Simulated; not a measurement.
# C₃H₆FN: a spread of methods and bases, part 2 of 2

Gaussian basis; the settings change from run to run. Earlier steps stand in the parts before.

**6. LC-wPBE/def2-TZVPP**

Input file in.yaml:

```yaml
crystal:
  periodic: [false, false, false]
  atoms:
    - {symbol: C, position_ang: [-0.998129, 0.618653, 0.982300]}
    - {symbol: C, position_ang: [0.375890, 0.246582, 0.456539]}
    - {symbol: N, position_ang: [0.305314, -1.002526, -0.272905]}
    - {symbol: C, position_ang: [0.694972, -1.097077, -1.444692]}
    - {symbol: F, position_ang: [1.229349, -0.094699, -2.173737]}
    - {symbol: H, position_ang: [-0.937954, 1.518573, 1.597940]}
    - {symbol: H, position_ang: [-1.689112, 0.813911, 0.159509]}
    - {symbol: H, position_ang: [-1.410528, -0.191313, 1.586362]}
    - {symbol: H, position_ang: [1.052538, 0.079798, 1.300546]}
    - {symbol: H, position_ang: [0.791458, 1.063020, -0.142492]}
    - {symbol: H, position_ang: [0.651404, -2.011920, -2.028670]}
basis:
  gaussian: {orbitals: def2-TZVPP}
hamiltonian: {xc: {name: LC-wPBE}}
output: {forces: true}
```

Started as:

```sh
$ dft run in.yaml --threads 4 --pin off --events-out ev --progress --plain --max-ram 10444MiB
```

The log of the run, shortened:

```text
Functional definition: LC-wPBE
  name "LC-wPBE"
  cite "Vydrov & Scuseria, J. Chem. Phys. 125, 234109 (2006) doi:10.1063/1.2409292"
  cite "Heyd & Scuseria, J. Chem. Phys. 120, 7274 (2004) doi:10.1063/1.1668634"
  cite "Ernzerhof & Perdew, J. Chem. Phys. 109, 3313 (1998) doi:10.1063/1.476928"
  cite "Perdew, Burke & Ernzerhof, Phys. Rev. Lett. 77, 3865 (1996) doi:10.1103/PhysRevLett.77.3865"
  parent pbe
[...]
1205 factors; their error is unknown
372 factors; integrals over basis functions are off by at most 2.2e-5 eV
[...]
mean field -7413.80057689 eV, -272.4521459462 hartree, gradient 1.1e-5 eV, S^2 0.000000; 0 other end points of the search recorded, 0 dependent functions left out
[...]
reference -7413.80057690 eV, -272.4521459464 hartree; 20, 20 occupied and 219, 219 virtual orbitals, 1205 factors
Total energy: -7413.80057690 eV, -272.4521459464 hartree
[...]
Atom 1 at     0.375890     0.246582     0.456539 Å, force     0.036374     0.078502     0.107065 eV/Å
Atom 2 at     0.305314    -1.002526    -0.272905 Å, force     0.098307     0.012332    -0.322348 eV/Å
Atom 3 at     0.694972    -1.097077    -1.444692 Å, force    -0.104740    -0.077729     0.255711 eV/Å
Atom 4 at     1.229349    -0.094699    -2.173737 Å, force    -0.004971     0.031002     0.035492 eV/Å
Atom 5 at    -0.937954     1.518573     1.597940 Å, force    -0.009076    -0.062480    -0.044164 eV/Å
Atom 6 at    -1.689112     0.813911     0.159509 Å, force     0.048152    -0.014394     0.056408 eV/Å
Atom 7 at    -1.410528    -0.191313     1.586362 Å, force     0.037954     0.054432    -0.042093 eV/Å
Atom 8 at     1.052538     0.079798     1.300546 Å, force    -0.055951     0.016065    -0.079963 eV/Å
Atom 9 at     0.791458     1.063020    -0.142492 Å, force    -0.035499    -0.072966     0.028885 eV/Å
Atom 10 at     0.651404    -2.011920    -2.028670 Å, force     0.006089     0.019218     0.003938 eV/Å
Dipole moment:    -0.001833     0.053348     0.012025 e Å
```

It took 1.1 s on 4 threads of AMD EPYC 9R45, shared host.

Largest force 0.337 eV/Å, dipole 0.26 D.

**7. r2SCANh/x2c-TZVPPall**

Options: unrestricted orbitals, D3(BJ) dispersion, relativity set to none.

in.yaml, as its differences from that of step 6:

```diff
@@ -15,4 +15,5 @@
 basis:
-  gaussian: {orbitals: def2-TZVPP}
-hamiltonian: {xc: {name: LC-wPBE}}
+  gaussian: {orbitals: x2c-TZVPPall}
+magnetization: {spin_polarized: true, initial_magnetization: 0}
+hamiltonian: {xc: {name: r2SCANh}, dispersion: d3bj, pseudopotentials: {relativity: none}}
 output: {forces: true}
```

Same command.

The log of the run, shortened:

```text
Warning: the engine holds no damping parameters fitted to this dispersion correction and functional, so the run takes those fitted to r2scanh beside the three-body term, which d3bj leaves out (hamiltonian.dispersion, under Limitations)
Functional definition: r2SCANh
  name "r2SCANh"
  cite "Bursch, Neugebauer, Ehlert & Grimme, J. Chem. Phys. 156, 134105 (2022) doi:10.1063/5.0086040"
  cite "Furness, Kaplan, Ning, Perdew & Sun, J. Phys. Chem. Lett. 11, 8208 (2020) doi:10.1021/acs.jpclett.0c02405"
  cite "Furness, Kaplan, Ning, Perdew & Sun, J. Phys. Chem. Lett. 11, 9248 (2020) doi:10.1021/acs.jpclett.0c03077"
  parent r2scan
[...]
1205 factors; their error is unknown
[...]
mean field -7413.72979688 eV, -272.4495448288 hartree, gradient 2.6e-5 eV, S^2 0.000000; 0 other end points of the search recorded, 0 dependent functions left out
[...]
reference -7413.72980853 eV, -272.4495452569 hartree; 20, 20 occupied and 219, 219 virtual orbitals, 1205 factors
[...]
WARN: the results are in doubt because the basis set is contracted for relativity, which is off
[...]
Atom 0 at    -0.998129     0.618653     0.982300 Å, force    -0.123914     0.028768     0.051350 eV/Å
Atom 1 at     0.375890     0.246582     0.456539 Å, force     0.125818     0.126687     0.046404 eV/Å
Atom 2 at     0.305314    -1.002526    -0.272905 Å, force    -0.029425    -0.077279     0.004550 eV/Å
Atom 3 at     0.694972    -1.097077    -1.444692 Å, force    -0.065188    -0.217177     0.004914 eV/Å
Atom 4 at     1.229349    -0.094699    -2.173737 Å, force     0.064758     0.128022    -0.077876 eV/Å
Atom 5 at    -0.937954     1.518573     1.597940 Å, force    -0.002764    -0.071118    -0.051450 eV/Å
Atom 6 at    -1.689112     0.813911     0.159509 Å, force     0.057349    -0.020544     0.059798 eV/Å
Atom 7 at    -1.410528    -0.191313     1.586362 Å, force     0.035612     0.062608    -0.049795 eV/Å
Atom 8 at     1.052538     0.079798     1.300546 Å, force    -0.046983     0.007880    -0.056607 eV/Å
Atom 9 at     0.791458     1.063020    -0.142492 Å, force    -0.024458    -0.053092     0.029916 eV/Å
Atom 10 at     0.651404    -2.011920    -2.028670 Å, force     0.009196     0.085247     0.038796 eV/Å
Dipole moment:    -0.005098     0.055562     0.019440 e Å
In doubt: the basis set is contracted for relativity, which is off
```

Run time: 2.6 s. Hardware: 4 threads of AMD EPYC 9R45, shared host; peak memory 0.74 GiB.

Largest force 0.227 eV/Å, dipole 0.28 D, ⟨S²⟩ 0.000. The log holds a warning on this run.

**8. HSE06/6-31++G****

This run has a point charge of 0.50 e beside it, D3(BJ) with three-body dispersion, high accuracy.

in.yaml, as its differences from that of step 7:

```diff
@@ -15,5 +15,5 @@
 basis:
-  gaussian: {orbitals: x2c-TZVPPall}
-magnetization: {spin_polarized: true, initial_magnetization: 0}
-hamiltonian: {xc: {name: r2SCANh}, dispersion: d3bj, pseudopotentials: {relativity: none}}
+  gaussian: {orbitals: "6-31++G**", point_charges: [{charge: 0.50, position_ang: [4.358, -0.215, -0.207]}]}
+hamiltonian: {xc: {name: HSE06}, dispersion: d3bjatm}
+accuracy: high
 output: {forces: true}
```

Same command.

The log of the run, shortened:

```text
Functional definition: HSE06
  name "HSE06"
  cite "Heyd, Scuseria & Ernzerhof, J. Chem. Phys. 118, 8207 (2003) doi:10.1063/1.1564060"
  cite "Krukau, Vydrov, Izmaylov & Scuseria, J. Chem. Phys. 125, 224106 (2006) doi:10.1063/1.2404663"
  cite "Heyd & Scuseria, J. Chem. Phys. 120, 7274 (2004) doi:10.1063/1.1668634"
  cite "Ernzerhof & Perdew, J. Chem. Phys. 109, 3313 (1998) doi:10.1063/1.476928"
  cite "Perdew, Burke & Ernzerhof, Phys. Rev. Lett. 77, 3865 (1996) doi:10.1103/PhysRevLett.77.3865"
  parent pbe
[...]
  # The whole range is PBE's own exchange, as in plane waves. The composition of these papers is wPBEh.
[...]
2914 factors; integrals over basis functions are off by at most 3.7e-9 eV
134 factors; integrals over basis functions are off by at most 2.1e-9 eV
[...]
Atom 1 at     0.375890     0.246582     0.456539 Å, force    -0.008353     0.039172     0.002043 eV/Å
Atom 2 at     0.305314    -1.002526    -0.272905 Å, force    -0.052250    -0.023325     0.543069 eV/Å
Atom 3 at     0.694972    -1.097077    -1.444692 Å, force    -0.123758    -0.573993    -0.332791 eV/Å
Atom 4 at     1.229349    -0.094699    -2.173737 Å, force     0.312319     0.449409    -0.264756 eV/Å
Atom 5 at    -0.937954     1.518573     1.597940 Å, force    -0.000465     0.057036     0.036863 eV/Å
Atom 6 at    -1.689112     0.813911     0.159509 Å, force    -0.031721     0.011560    -0.050699 eV/Å
Atom 7 at    -1.410528    -0.191313     1.586362 Å, force    -0.018728    -0.050368     0.037874 eV/Å
Atom 8 at     1.052538     0.079798     1.300546 Å, force     0.025737    -0.037241     0.136917 eV/Å
Atom 9 at     0.791458     1.063020    -0.142492 Å, force     0.005226     0.112739    -0.080166 eV/Å
Atom 10 at     0.651404    -2.011920    -2.028670 Å, force    -0.027350    -0.024498    -0.049408 eV/Å
Dipole moment:    -0.145681     0.064833     0.044665 e Å
```

Run time: 2.5 s. Hardware: 4 threads of AMD EPYC 9R45, shared host; peak memory 0.62 GiB.

Largest force 0.675 eV/Å, dipole 0.80 D.

**9. SVWN5/def2-TZVP**

in.yaml, as its differences from that of step 8:

```diff
@@ -15,5 +15,3 @@
 basis:
-  gaussian: {orbitals: "6-31++G**", point_charges: [{charge: 0.50, position_ang: [4.358, -0.215, -0.207]}]}
-hamiltonian: {xc: {name: HSE06}, dispersion: d3bjatm}
-accuracy: high
-output: {forces: true}
+  gaussian: {orbitals: def2-TZVP}
+hamiltonian: {xc: {name: SVWN5}}
```

Same command.

The log of the run:

```text
Functional definition: SVWN5
  name "SVWN5"
  cite "Dirac, Proc. Camb. Phil. Soc. 26, 376 (1930) doi:10.1017/S0305004100016108"
  cite "Slater, Phys. Rev. 81, 385 (1951) doi:10.1103/PhysRev.81.385"
  cite "Vosko, Wilk & Nusair, Can. J. Phys. 58, 1200 (1980) doi:10.1139/p80-159"
  exchange = slater_x
  correlation = vwn5_c
1115 factors; their error is unknown
mean field evaluation 1: about -7344.3256 eV, gradient 8.1e1 eV
mean field evaluation 2: about -7298.5461 eV, gradient 1.5e2 eV
mean field evaluation 4: about -7358.6792 eV, gradient 1.6e1 eV
mean field evaluation 8: about -7359.1277 eV, gradient 1.8e-1 eV
mean field evaluation 16: about -7359.0894 eV, gradient 3.7e-4 eV
mean field -7359.08941777 eV, -270.4415479329 hartree, gradient 1.3e-5 eV, S^2 0.000000; 0 other end points of the search recorded, 0 dependent functions left out
reference -7359.08945297 eV, -270.4415492268 hartree; 20, 20 occupied and 171, 171 virtual orbitals, 1115 factors
Total energy: -7359.08945297 eV, -270.4415492268 hartree
```

Wall time 0.35 s (4 threads of AMD EPYC 9R45, shared host).

**10. PBEsol/aug-cc-pVTZ**

Set apart from the defaults: coordinates scaled by 0.96, D3(BJ) with three-body dispersion, the search for lower states set to light.

Input file in.yaml:

```yaml
crystal:
  periodic: [false, false, false]
  atoms:
    - {symbol: C, position_ang: [-0.958203, 0.593906, 0.943008]}
    - {symbol: C, position_ang: [0.360854, 0.236719, 0.438277]}
    - {symbol: N, position_ang: [0.293102, -0.962425, -0.261989]}
    - {symbol: C, position_ang: [0.667173, -1.053194, -1.386904]}
    - {symbol: F, position_ang: [1.180175, -0.090911, -2.086788]}
    - {symbol: H, position_ang: [-0.900436, 1.457830, 1.534023]}
    - {symbol: H, position_ang: [-1.621548, 0.781355, 0.153129]}
    - {symbol: H, position_ang: [-1.354107, -0.183661, 1.522908]}
    - {symbol: H, position_ang: [1.010436, 0.076606, 1.248524]}
    - {symbol: H, position_ang: [0.759800, 1.020499, -0.136792]}
    - {symbol: H, position_ang: [0.625348, -1.931443, -1.947524]}
basis:
  gaussian: {orbitals: aug-cc-pVTZ}
hamiltonian: {xc: {name: PBEsol}, dispersion: d3bjatm}
scf: {lower_state_search: light}
```

Same command.

The log of the run:

```text
Functional definition: PBEsol
  name "PBEsol"
  cite "Perdew et al., Phys. Rev. Lett. 100, 136406 (2008) doi:10.1103/PhysRevLett.100.136406"
  cite "Perdew, Burke & Ernzerhof, Phys. Rev. Lett. 77, 3865 (1996) doi:10.1103/PhysRevLett.77.3865"
  parent pbesol
  exchange = pbesol_x
  correlation = pbesol_c
1386 factors; their error is unknown
mean field evaluation 1: about -7363.5584 eV, gradient 9.0e1 eV
mean field evaluation 2: about -7267.0747 eV, gradient 1.8e2 eV
mean field evaluation 4: about -7380.5978 eV, gradient 1.9e1 eV
mean field evaluation 8: about -7381.2918 eV, gradient 2.3e-1 eV
mean field evaluation 16: about -7381.2388 eV, gradient 1.1e-3 eV
mean field -7381.23884278 eV, -271.2555242886 hartree, gradient 2.9e-5 eV, S^2 0.000000; 0 other end points of the search recorded, 0 dependent functions left out
reference -7381.23890428 eV, -271.2555265488 hartree; 20, 20 occupied and 348, 348 virtual orbitals, 1386 factors
Total energy: -7381.30610916 eV, -271.2579962826 hartree
```

Wall time 1.4 s (4 threads of AMD EPYC 9R45, shared host); peak memory 0.59 GiB.

**11. The runs in one table**

```csv
level,charge,multiplicity,geometry,functions,energy (eV),time
HSE06/cc-pVTZ-DK,0,3,relaxed,234,-7408.532,4.9 s
B97M-V/pcseg-2,0,1,"shaken, point charge",234,-7417.575,2.5 s
r2SCAN50/6-31G,1,2,shaken,57,-7389.002,0.8 s
SPW92/def2-SVP,-1,2,shaken,100,-7344.693,0.5 s
LC-wPBE/def2-TZVPP,0,1,relaxed,239,-7413.801,1.1 s
r2SCANh/x2c-TZVPPall,0,1,relaxed,239,-7413.783,2.6 s
HSE06/6-31++G**,0,1,"relaxed, point charge",131,-7407.317,2.5 s
SVWN5/def2-TZVP,0,1,relaxed,191,-7359.089,0.35 s
PBEsol/aug-cc-pVTZ,0,1,scaled,368,-7381.306,1.4 s
```

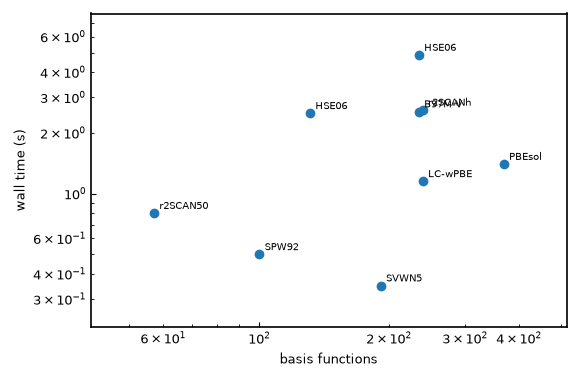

Wall time against the number of basis functions (shared host).

**12. Summary of results**

What follows sums up all 2 parts.

| quantity | value |
| --- | --- |
| runs | 9 |
| quickest | SVWN5/def2-TZVP, 0.35 s |
| slowest | HSE06/cc-pVTZ-DK, 4.9 s |
| spread of total energies, same state and geometry | 54.7 eV |

**Reading.** Run time spans a factor of 14, from SVWN5/def2-TZVP to HSE06/cc-pVTZ-DK. The jobs differ in tasks and options as well as level. The totals spread over 55 eV; they can't be compared across methods or bases. At the PBE0-D4/def2-TZVP geometry and in the same state, the sound runs without point charges leave forces up to 0.34 eV/Å (LC-wPBE/def2-TZVPP).
